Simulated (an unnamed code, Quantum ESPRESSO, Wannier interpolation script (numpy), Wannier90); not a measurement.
**Spin Hall response of NbRu**

Wanted: a Wannier model of NbRu with spin–orbit coupling and its spin Hall conductivity.

Calculated with the unnamed code; PBE, plane waves, spinors with spin–orbit coupling; Wannier interpolation.

## Step 1: Set-up

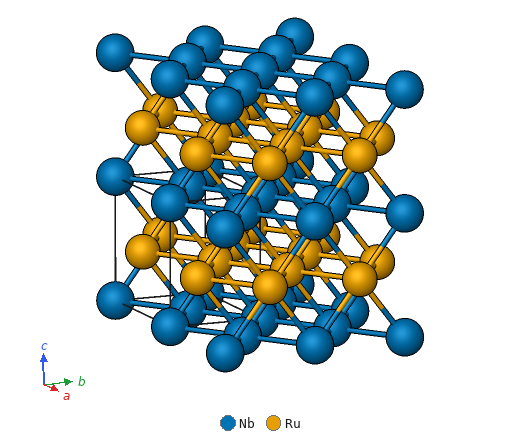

Start, viewed slightly off an axis; niobium blue, ruthenium orange. 2×2×2 cells are drawn. This picture shows the conventional cell, with its axes. Some periodic images of atoms are drawn too.

Structure file:

```cif
data_structure
_symmetry_space_group_name_H-M 'C2/m'
_symmetry_Int_Tables_number 12
_cell_length_a 4.6579
_cell_length_b 3.2742
_cell_length_c 4.2371
_cell_angle_alpha 90.000
_cell_angle_beta 90.196
_cell_angle_gamma 90.000
_cell_volume 64.62
loop_
_atom_site_label
_atom_site_type_symbol
_atom_site_symmetry_multiplicity
_atom_site_Wyckoff_symbol
_atom_site_fract_x
_atom_site_fract_y
_atom_site_fract_z
_atom_site_occupancy
Nb1 Nb 2 a 0.00000 0.00000 0.00000 1
Ru1 Ru 2 d 0.50000 0.00000 0.50000 1
```

The cell is taken from the Materials Project. The cell comes from a database of computed structures and need not be a phase that has been made.

## Step 2: The state with spin–orbit coupling

A spin Hall current needs spin–orbit coupling here, so the states are spinors from the start. The run fixes the density and the energy scale for the windows of the Wannier step. A path through the zone is solved too, as a test for the model.

The input, input.yaml:

```yaml
crystal:
  lattice:
    - [2.328933252, -1.637125, 0.0]
    - [2.328933252, 1.637125, 0.0]
    - [-0.0144865691, 0.0, 4.2370870204]
  atoms:
    - { symbol: Nb, position: [0.0, 0.0, 0.0] }
    - { symbol: Ru, position: [0.5, 0.5, 0.5] }
kpoints:
  mp_grid: { grid: [8, 8, 5] }
  band_path:
    path:
      - [0.0, 0.0, 0.0]
      - [-0.3735363265, 0.3735363265, 0.0]
      - [-0.6264636735, -0.3735363265, 0.0]
      - [-0.5, -0.5, 0.0]
      - [0.0, 0.0, 0.0]
      - [-0.5, -0.5, 0.5]
    npoints: 15
scf:
  occupations: { method: fermi_dirac, width: 0.05 }
  n_extra_bands: 25
  max_iter: 120
hamiltonian:
  xc: pbe
  pseudopotentials: { kind: nc_fr }
magnetization:
  noncollinear: true
  spin_orbit: true
basis:
  ecutwfc: 910.0
output:
  write_bands: true
  eigenvalues: true
checkpoint:
  write: ck
```

On the command line:

```
$ dft run input.yaml --threads 2 --pin off --max-ram 6144MiB --backend cpu --events-out ev --progress --plain --runs-dir out
```

Numbers of over 12 decimals in the logs are rounded to 6 here.

Output:

```text
Warning: basis.ecutwfc = 910 eV is below the records' recommended 1142.878222 eV, and the density's cutoff is lower with it unless basis.ecutrho_ratio is high enough to keep the records' density cutoff: compare with a run at a higher cutoff
scf.n_extra_bands = 25 over 29 filled bands (N_el = 29.0): the run solves 54 bands
Engine: dft, aarch64-unknown-linux-gnu
Pseudopotentials: kind: nc_fr
Pseudopotential: Nb, nc_fr, valence charge 13, recommended cutoff 1115.666836 eV (normal), Nb.nc_fr.paw (PseudoDojo's, or run here from an input of PseudoDojo's: the run reads no file of this project's for it)
Pseudopotential: Ru, nc_fr, valence charge 16, recommended cutoff 1142.878222 eV (normal), Ru.nc_fr.paw (PseudoDojo's, or run here from an input of PseudoDojo's: the run reads no file of this project's for it)
Functional definition: PBE
  parameter kappa = 0.804
  parameter beta = 0.066725
  exchange = pbe_x(kappa = kappa, mu = beta*pi^2/3)
  correlation = pbe_c(beta = beta)
non-collinear run that drives no moment, with spin-orbit: no starting moment large enough to seed its density (crystal.atoms[].spin), no starting occupations that ask for one, no magnetisation constraint and no magnetic field, so the semilocal B_xc is pinned to zero
Crystal: 2 atoms, lattice volume = 32.310 Å³
Basis set: ecut = 910 eV, 2007 PW (Γ)
Bands: 54, of which v1, the nominal top of the filled ones, is band 29 counted from 1 (28 counted from 0)
Symmetry: 4 space group operations + 4 with time reversal
Magnetic group: BNS 12.59 (UNI 66), of the structure as read, at distance tolerance 3.2e-5 Å
k-points: 93 of 320
Projection manifold: j_resolved (fully-relativistic pseudo-atomic orbitals)
Non-local potential: Nb, projectors of the file, l = 0: 2, l = 1: 4, l = 2: 4
Non-local potential: Ru, projectors of the file, l = 0: 2, l = 1: 4, l = 2: 4
Initial density: superposition of atomic densities (chi_scale 0.1, normalization cell, long waves kept (reshape's long-wave potential 0.00 eV rms))
Initial wavefunctions: pseudopotential atomic-orbital guess
Functional: x = pbe(κ = 0.804, μ = 0.219515), c = pbe(β = 0.066725)
SCF iter   1: F=—  HF=-4448.743807 eV  |F-HF|=—  |Δ(HF+E_count)|=         —  Δρ=2.18e-1  dr2=2.80e1  dr2_m=0.00e0 (ungated)  ethr=3.10e-3  |M|=0.00e0 ∫|m|=0.00e0 μB  |m|>n=0.0e0 m-floor=0.0e0 τ_xc=0.0e0  β_m=0.30  ⟨swp⟩=8.6  Hψ=15242  notcnv=0  defer=650
preconditioner: auto → none  [metal: Δε(μ)=0.004 eV  Ē_g=12.396 eV  σ=0.050 eV  W_gap=0.02  n_scr=6 (ndim 8)  ℏωp=23.6 eV  f_vac=0.000  D(μ)=1.96/eV (n_scr^D=22)  sad-step TF]
SCF iter   2: F=—  HF=-4445.800844 eV  |F-HF|=—  |Δ(HF+E_count)|=    2.94e0  Δρ=6.33e-2  dr2=1.28e0  dr2_m=0.00e0 (ungated)  ethr=3.10e-3  |M|=0.00e0 ∫|m|=0.00e0 μB  |m|>n=0.0e0 m-floor=0.0e0 τ_xc=0.0e0  β_m=0.33  ⟨swp⟩=2.7  Hψ=4714  notcnv=0  defer=1406
SCF iter   3: F=—  HF=-4445.508693 eV  |F-HF|=—  |Δ(HF+E_count)|=   2.92e-1  Δρ=3.64e-2  dr2=5.23e-1  dr2_m=0.00e0 (ungated)  ethr=3.10e-3  |M|=0.00e0 ∫|m|=0.00e0 μB  |m|>n=0.0e0 m-floor=0.0e0 τ_xc=0.0e0  β_m=0.39  ⟨swp⟩=2.6  Hψ=3234  notcnv=0  defer=1412
SCF iter   4: F=—  HF=-4445.434445 eV  |F-HF|=—  |Δ(HF+E_count)|=   7.42e-2  Δρ=1.39e-2  dr2=2.68e-2  dr2_m=0.00e0 (ungated)  ethr=1.80e-3  |M|=0.00e0 ∫|m|=0.00e0 μB  |m|>n=0.0e0 m-floor=0.0e0 τ_xc=0.0e0  β_m=0.49  ⟨swp⟩=2.5  Hψ=2850  notcnv=0  defer=1412
SCF iter   5: F=—  HF=-4445.432533 eV  |F-HF|=—  |Δ(HF+E_count)|=   1.91e-3  Δρ=4.64e-3  dr2=7.94e-3  dr2_m=0.00e0 (ungated)  ethr=9.24e-5  |M|=0.00e0 ∫|m|=0.00e0 μB  |m|>n=0.0e0 m-floor=0.0e0 τ_xc=0.0e0  β_m=0.47  ⟨swp⟩=2.8  Hψ=4083  notcnv=0  defer=1406
SCF iter   6: F=—  HF=-4445.431859 eV  |F-HF|=—  |Δ(HF+E_count)|=   6.73e-4  Δρ=1.42e-3  dr2=5.18e-4  dr2_m=0.00e0 (ungated)  ethr=2.74e-5  |M|=0.00e0 ∫|m|=0.00e0 μB  |m|>n=0.0e0 m-floor=0.0e0 τ_xc=0.0e0  β_m=0.59  ⟨swp⟩=1.0  Hψ=1826  notcnv=0  defer=1402
SCF iter   7: F=—  HF=-4445.431838 eV  |F-HF|=—  |Δ(HF+E_count)|=   2.17e-5  Δρ=1.68e-4  dr2=7.24e-6  dr2_m=0.00e0 (ungated)  ethr=1.78e-6  |M|=0.00e0 ∫|m|=0.00e0 μB  |m|>n=0.0e0 m-floor=0.0e0 τ_xc=0.0e0  β_m=0.66  ⟨swp⟩=1.0  Hψ=1869  notcnv=0  defer=1402
SCF iter   8: F=—  HF=-4445.432009 eV  |F-HF|=—  |Δ(HF+E_count)|=   1.71e-4  Δρ=5.20e-5  dr2=5.92e-7  dr2_m=0.00e0 (ungated)  ethr=2.49e-8  |M|=0.00e0 ∫|m|=0.00e0 μB  |m|>n=0.0e0 m-floor=0.0e0 τ_xc=0.0e0  β_m=0.72  ⟨swp⟩=2.2  Hψ=3153  notcnv=0  defer=1402
SCF iter   9: F=-4445.432009 eV  HF=-4445.432009 eV  |F-HF|=1.04e-9  |Δ(HF+E_count)|=   5.39e-8  Δρ=6.67e-6  dr2=4.78e-9  dr2_m=0.00e0 (ungated)  ethr=3.45e-10  |M|=0.00e0 ∫|m|=0.00e0 μB  |m|>n=0.0e0 m-floor=0.0e0 τ_xc=0.0e0  ⟨swp⟩=12.7  Hψ=15052  notcnv=0
SCF 1 converged in 9 iterations: F = -4445.432009 eV  dr2 = 4.78e-9
NSCF: frozen V_eff on 76 k-points
SCF converged after 9 iterations
Magnetization: |M| = 0.0000 μB,  M = (+0.0000, +0.0000, +0.0000) μB
Absolute magnetization: 0.0000 μB (∫|m|)
  site 0: m = (+0.0000, +0.0000, +0.0000) μB, |m| = 0.0000 μB  (R = 1.10 Å)
  site 1: m = (+0.0000, +0.0000, +0.0000) μB, |m| = 0.0000 μB  (R = 1.10 Å)
Free energy (F): -4445.432009 eV
Harris-Foulkes:  -4445.432009 eV  (|F-HF|=1.04e-9)
Internal energy: -4445.411903 eV  (E = F + TS)
E sigma→0 (E₀):  -4445.421956 eV
Entropy (-TS):   -0.020105 eV (-10.053 meV/atom)
Fermi energy:    20.181802 eV
--- Per-component energies (eV) ---
  E_band       = -147.968326
  E_kinetic    = 1380.646130
  E_local      = -2608.949072  (includes V_loc(G=0)·N_el)
  E_nonlocal   = 422.597838
  E_hartree    = 653.759252
  E_xc         = -819.931009
  E_vxc        = -649.782727  (∫ρ·V_xc dr)
  E_ewald      = -3473.535041
  E_smearing   = -0.020105  (= −TS)
  E_closure    = -0.000000  (closes the sum)
  Σ components = -4445.432009   (vs F -4445.432009, Δ=0.00e0)
--- Band table (eV; the first three rows and the last of 93) ---
  k-point 0: bands = [... 25 lower, 18.5515, 19.5821, 19.5821, 19.9455, 19.9455, 20.8944, 20.8944, 22.7436, ... 21 higher]
  k-point 1: bands = [... 25 lower, 18.6786, 19.3247, 19.3247, 19.8951, 19.8951, 20.1950, 20.1950, 21.8581, ... 21 higher]
  k-point 2: bands = [... 25 lower, 18.8192, 19.0127, 19.0127, 19.3231, 19.3231, 19.8240, 19.8240, 20.3710, ... 21 higher]
  k-point 92: bands = [... 25 lower, 17.8292, 19.4213, 19.4213, 20.6537, 20.6537, 21.4136, 21.4136, 21.9891, ... 21 higher]
```

Run time: 50 s. Hardware: 2 threads of Arm Neoverse V2, shared host; peak memory 0.76 GiB; 100 s of CPU time.

The column dr2 measures how far the density is from self-consistency, as an energy; F and HF (Harris–Foulkes) agree once it is small.

Read from the output:

| Quantity | Value |
| --- | --- |
| Fermi energy | 20.18 eV |

The run, held to time reversal, converged; its Fermi energy lies at 20.18 eV on this program's zero.

The cutoff lies under the one recommended for these potentials, to save time; total energies need not be converged at it.

## Step 3: Wannier functions

Hall sums need up to millions of k-points, far too many to solve directly. Wannier functions carry the Hamiltonian from a coarse mesh to any point. States in the frozen window are kept exactly on the mesh, and the wide outer window gives the s and p orbitals states to project on.

Trial orbitals: Nb 5s, Nb 5p, Nb 4d, Ru 5s, Ru 5p and Ru 4d (36 spinor functions). The windows are counted from the Fermi energy of the run before: outer to 38.9 eV above it, frozen to 3.0 eV.

input.yaml, the sections that differ from step 2:

```yaml
kpoints:
  mp_grid: { grid: [8, 8, 5] }
checkpoint:
  read: ck
  post_process_only: true
output:
  wannier:
    kmesh: [5, 5, 3]
    projections:
      - { species: Nb, l: s, shell: 5 }
      - { species: Nb, l: p, shell: 5 }
      - { species: Nb, l: d, shell: 4 }
      - { species: Ru, l: s, shell: 5 }
      - { species: Ru, l: p, shell: 5 }
      - { species: Ru, l: d, shell: 4 }
    seedname: w
    disentanglement: { window: [13.03, 59.11], frozen_window: [13.03, 23.18] }
# crystal, scf, hamiltonian, magnetization, basis: as in step 2
```

Output:

```text
[...]
Nb: the file doesn't list 5p, so it is added from the neutral free atom
Ru: the file doesn't list 5p, so it is added from the neutral free atom
[...]
Crystal: 2 atoms, lattice volume = 32.310 Å³
Basis set: ecut = 910 eV, 2007 PW (Γ)
Bands: 54, of which v1, the nominal top of the filled ones, is band 29 counted from 1 (28 counted from 0)
Symmetry: 4 space group operations + 4 with time reversal
[...]
k-points: 93 of 320
Projection manifold: j_resolved (fully-relativistic pseudo-atomic orbitals)
[...]
Stability of the state it starts from, as read at its close in the noncollinear treatment: not read negative (Ritz values of 1 − χ₀K, real part plus size of imaginary part, from 0.95 to 1.1, by its mixing steps under the symmetry group of the SCF that read it)
[...]
NSCF: frozen V_eff on 93 k-points
SCF 1: post-processed at a frozen density
[...]
WARN: eigensolver did not converge (k=1): 2 band(s) unlocked after 20 sweeps at ethr=2.33e-12 eV (storage-precision floor; scheduled 1.00e-12 eV) (lowest unlocked band 52, counted from 0; max residual 3.32e-5 eV among the unlocked bands, 3.32e-5 eV over every band; other slots of this pass that fall short are told together in one closing line; warning suppressed until the next SCF loop or pass starts)
WARN: eigensolver did not converge in 5 slots of this pass, the one above among them; of largest residual over every band (k=2): 2 band(s) unlocked (lowest unlocked band 52, counted from 0; max residual 1.66e-4 eV among the unlocked bands, 1.66e-4 eV over every band); of lowest unlocked band (k=1): band 52
the Wannier pass solved 26 of the 75 points of its mesh, and has the states at the others by symmetry: states obtained by the crystal's operations at points that were solved too leave a residual of 6.94e-13 eV (read by the count's bands and the next), within 1.67e-5 eV
[...]
post-processed at a frozen density (a non-self-consistent diagonalisation pass)
Frozen density: held to its close (this run's Kohn–Sham map moves it by 1.004 times the closing residual that it is held to, a close tighter than 2.5e-8 e/Å³ being held as that figure; up to 4 times is held)
Magnetization: |M| = 0.0000 μB,  M = (+0.0000, +0.0000, +0.0000) μB
Absolute magnetization: 0.0000 μB (∫|m|)
  site 0: m = (+0.0000, +0.0000, +0.0000) μB, |m| = 0.0000 μB  (R = 1.10 Å)
  site 1: m = (+0.0000, +0.0000, +0.0000) μB, |m| = 0.0000 μB  (R = 1.10 Å)
Free energy (F): -4445.432009 eV
[...]
Internal energy: -4445.411903 eV  (E = F + TS)
E sigma→0 (E₀):  -4445.421956 eV
Entropy (-TS):   -0.020105 eV (-10.053 meV/atom)
Fermi energy:    20.181802 eV
[...]
--- Band table (eV; the first three rows and the last of 93) ---
  k-point 0: bands = [... 25 lower, 18.5515, 19.5821, 19.5821, 19.9455, 19.9455, 20.8944, 20.8944, 22.7436, ... 21 higher]
  k-point 1: bands = [... 25 lower, 18.6786, 19.3247, 19.3247, 19.8951, 19.8951, 20.1950, 20.1950, 21.8581, ... 21 higher]
  k-point 2: bands = [... 25 lower, 18.8192, 19.0127, 19.0127, 19.3231, 19.3231, 19.8240, 19.8240, 20.3710, ... 21 higher]
  k-point 92: bands = [... 25 lower, 17.8292, 19.4213, 19.4213, 20.6537, 20.6537, 21.4136, 21.4136, 21.9891, ... 21 higher]
```

It took 97 s on 2 threads; peak memory 0.74 GiB; 3.2 min of CPU time.

The run warns that some states missed the solver's threshold; the test on the path below shows whether that reached the model.

The run wrote the overlaps, projections and energies for the next step.

## Step 4: Interpolation on dense meshes

The spin Berry curvature peaks sharply where spin–orbit coupling splits states near the Fermi energy, so the sum is repeated on finer meshes, and a temperature smooths the occupation step.

A script picks the subspace from the projections, lowers the spread by a short descent, and takes spin and orbital operators from the orthonormalised projections. Pairs of states closer than 0.02 eV are damped in the spin and orbital sums (the key broadening serves the optics alone). Meshes are rounded to multiples of the Wannier mesh, and the results are averaged over the point group, which imposes its zeros and equalities. The tops of the windows are set anew from the energies on the Wannier mesh. 

The input, berry.in:

```
seed = w
model = projections
fermi_energy = 20.18180
temperature = 300
threads = 2
electrons = 13
meshes = 15 15 9  30 30 18  50 50 30
reduce_mesh = true
outer_window = 13.03 56.78
frozen_window = 13.03 23.18
subspace_iterations = 15
spread_steps = 150
start = atomic
broadening = 0.05
bands_file = bands.tsv
path = 0 0 0  -0.37353633 0.37353633 -0  -0.62646367 -0.37353633 0  -0.5 -0.5 0  0 0 0  -0.5 -0.5 0.5
check_window = 1.5
```

On the command line:

```
$ python berry.py berry.in
```

Output:

```text
Wannier interpolation of Berry-phase quantities

 bands 84, functions 36, k-points 75 (5 5 3), neighbours 12
 states in the outer window: 60 to 66; frozen: 18 to 24
 subspace: Omega_I = 33.5561 A^2 after 15 iterations; least singular value of the projections 2.76e-02; spread descent 150 steps; share on the trial orbitals 0.9869
 total spread 41.2434 A^2
   n      centre (A)                     spread (A^2)
   1    0.6421   -0.0001   -0.5931     1.3237
   2   -0.6534    0.0003    0.5935     1.3270
   3    0.6442    0.0004    0.5972     1.3264
   4   -0.6304   -0.0003   -0.6025     1.3266
   5   -0.6434    0.0008   -0.5891     1.3221
   6    0.6556   -0.0008    0.5861     1.3238
[...]
sums are averaged over 8 operations of the point group (4 with time reversal)
 Fermi level of the model for 13 electrons at 300 K: 20.1840 eV (+2 meV from the typed one)

 bands on the path within 1.5 eV of the Fermi level: miss against the run's own, r.m.s. 24.8 meV, largest 128 meV (818 levels)
 model ready after 28 s

 anomalous Hall conductivity at the Fermi level (S/cm)
   mesh            T = 0: yz          zx          xy    |  T: yz          zx          xy       seconds   points summed
   15   15    9          0.0         0.0         0.0  |         0.0         0.0         0.0       2.8      2025
   30   30   18          0.0         0.0         0.0  |         0.0         0.0         0.0       6.7      5100
   50   50   30          0.0         0.0         0.0  |         0.0         0.0         0.0      28.1     21150
 mesh 15 15 9: spin Hall z:xy x:yz y:zx     251.5     615.2     -32.2; orbital    3193.3    5018.7    2163.1; Nernst   0.000   0.000   0.000
 mesh 30 30 18: spin Hall z:xy x:yz y:zx     144.1     320.3     -27.0; orbital    3999.2    5148.4    2636.0; Nernst   0.000   0.000   0.000
 mesh 50 50 30: spin Hall z:xy x:yz y:zx     164.3     412.5      15.1; orbital    3912.9    5158.7    2289.3; Nernst   0.000   0.000   0.000
 largest part removed by the averaging on the shifted mesh 15 15 9 (noise of model and mesh): ahc 26, shc 97, ohc 862

 at the Fermi level, T = 300 K: states below 13.003, density of states 2.620 /eV a cell
[...]
plasma energies xx yy zz (eV):    6.700    6.664    7.039
[...]
spin Hall conductivity ((hbar/e) S/cm); rows current, columns field
   x         0.0       -9.3        0.0
            19.6        0.0      412.5
             0.0     -443.3        0.0
   y         9.1        0.0       -1.3
             0.0        2.0        0.0
            15.1        0.0        0.8
   z         0.0      164.3        0.0
          -186.5        0.0      -15.5
             0.0        8.2        0.0
 orbital (atom-centred) Hall conductivity ((hbar/e) S/cm); rows current, columns field
   x         0.0       14.7        0.0
            -8.8        0.0     5158.7
             0.0    -4777.5        0.0
   y        -4.8        0.0    -1516.5
             0.0      -24.1        0.0
          2289.3        0.0       11.4
   z         0.0     3912.9        0.0
         -2788.6        0.0       41.2
             0.0       -3.1        0.0
[...]
done after 66 s
```

Wall time 66 s (2 threads); peak memory 0.52 GiB.

The model follows the run's bands within 1.5 eV of the Fermi energy to 25 meV r.m.s. and 128 meV at worst, inside the 50 and 400 meV that were set as limits.

Wannier model against the run's bands. The electronic bands at the labelled points (eV, zero at the Fermi level of the self-consistent run; # counts the bands kept):

```tsv
point	#9	#10	#11	#12	#13	#14	#15	#16
Γ	-1.63	-1.63	-0.60	-0.60	-0.24	-0.24	0.71	0.71
C	-1.35	-1.35	1.30	1.30	1.41	1.41	1.92	1.92
C2	-1.35	-1.35	1.30	1.30	1.41	1.41	1.92	1.92
Y2	0.88	0.88	1.22	1.22	1.54	1.54	2.59	2.60
Γ	-1.63	-1.63	-0.60	-0.60	-0.24	-0.24	0.71	0.71
M2	-1.98	-1.98	-1.03	-1.02	-0.07	-0.07	1.25	1.25
```

The same for DFT:

```tsv
point	#9	#10	#11	#12	#13	#14	#15	#16
Γ	-1.63	-1.63	-0.60	-0.60	-0.24	-0.24	0.71	0.71
C	-1.37	-1.37	1.29	1.29	1.40	1.40	1.92	1.92
C2	-1.37	-1.37	1.29	1.29	1.40	1.40	1.92	1.92
Y2	1.00	1.00	1.19	1.19	1.55	1.55	2.52	2.52
Γ	-1.63	-1.63	-0.60	-0.60	-0.24	-0.24	0.71	0.71
M2	-1.98	-1.98	-1.07	-1.07	-0.06	-0.06	1.24	1.24
```

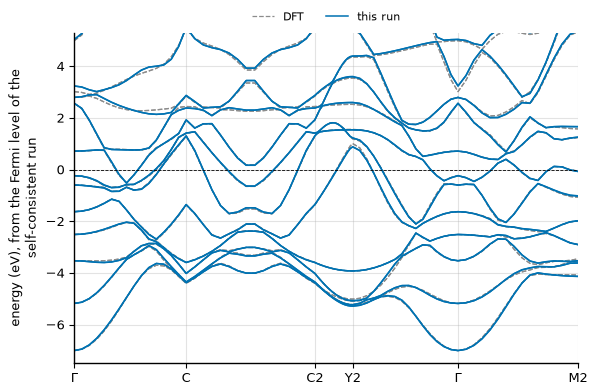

Electronic bands along the path; dashed: DFT.

On the meshes from coarse to fine the spin Hall component z:xy at 300 K reads 252, 144 and 164 (hbar/e) S/cm. The last step changes it by about 12 %, so the sum is not converged.

T = 300 K, mesh [50, 50, 30]. Spin Hall conductivity against shift of the Fermi energy, zero at the neutral filling; values in (hbar/e) S/cm:

```tsv
shift of the Fermi energy (eV)	z:xy	x:yz	y:zx
-1.50	-186	-591	27.1
-1.25	-333	-260	-543
-1.00	-269	-196	-371
-0.75	-256	-111	-288
-0.50	-56.3	-116	-276
-0.25	300	30.2	-77.3
0.00	164	413	15.1
0.25	-14.9	226	65.7
0.50	-536	120	56.9
0.75	-121	190	-38.8
1.00	8.1	84.9	77.8
1.25	33.6	24.9	173
1.50	72.9	79.1	-52.5
```

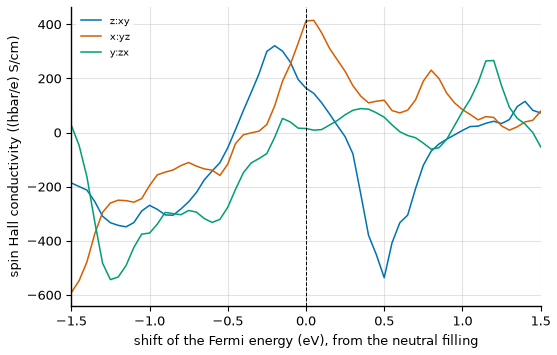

Spin Hall conductivity, plotted against shift of the Fermi energy.

Lorentzian half width 0.05 eV; sound only where both levels lie in the frozen window. Interband conductivity against photon energy:

```tsv
photon energy (eV)	Re xx (S/cm)	Re yy (S/cm)	Re zz (S/cm)
0.000	1155	1761	1562
0.500	5203	6198	7220
1.000	6719	6134	8606
1.500	6779	8796	6550
2.000	5891	12252	6386
2.500	7341	9502	8098
3.000	8786	8069	10203
3.500	10216	7293	12499
4.000	9906	9838	10982
4.500	9720	10703	9162
5.000	7790	7787	8567
5.500	6288	6145	8195
6.000	4476	5075	6758
```

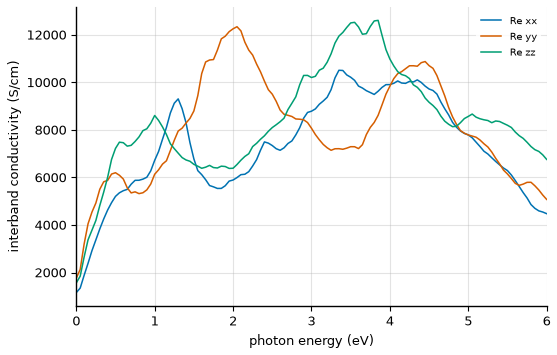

Interband conductivity, plotted against photon energy.

[end of part 1 of 2]

[Logs and program files are shortened in this print: banners, set-up blocks, solver, clock and traceback lines can be left out without a mark of their own.]

[Logs are printed without paths, hosts, clocks, repeated set-up lines and the standing remarks that a program may print on its own settings, such as how far it seeks lower states.]

[Hosts, paths, dates, database ids (printed as entryN), source tags and the programs' standing remarks are cut or masked in the printed files.]

[Where a cell is said to come from a database of computed structures, the database is the Materials Project.]

[Lattice constants of own cells that a recipe calls measured were typed without a cited source.]

[This study's Quantum ESPRESSO runs used version 7.5.]
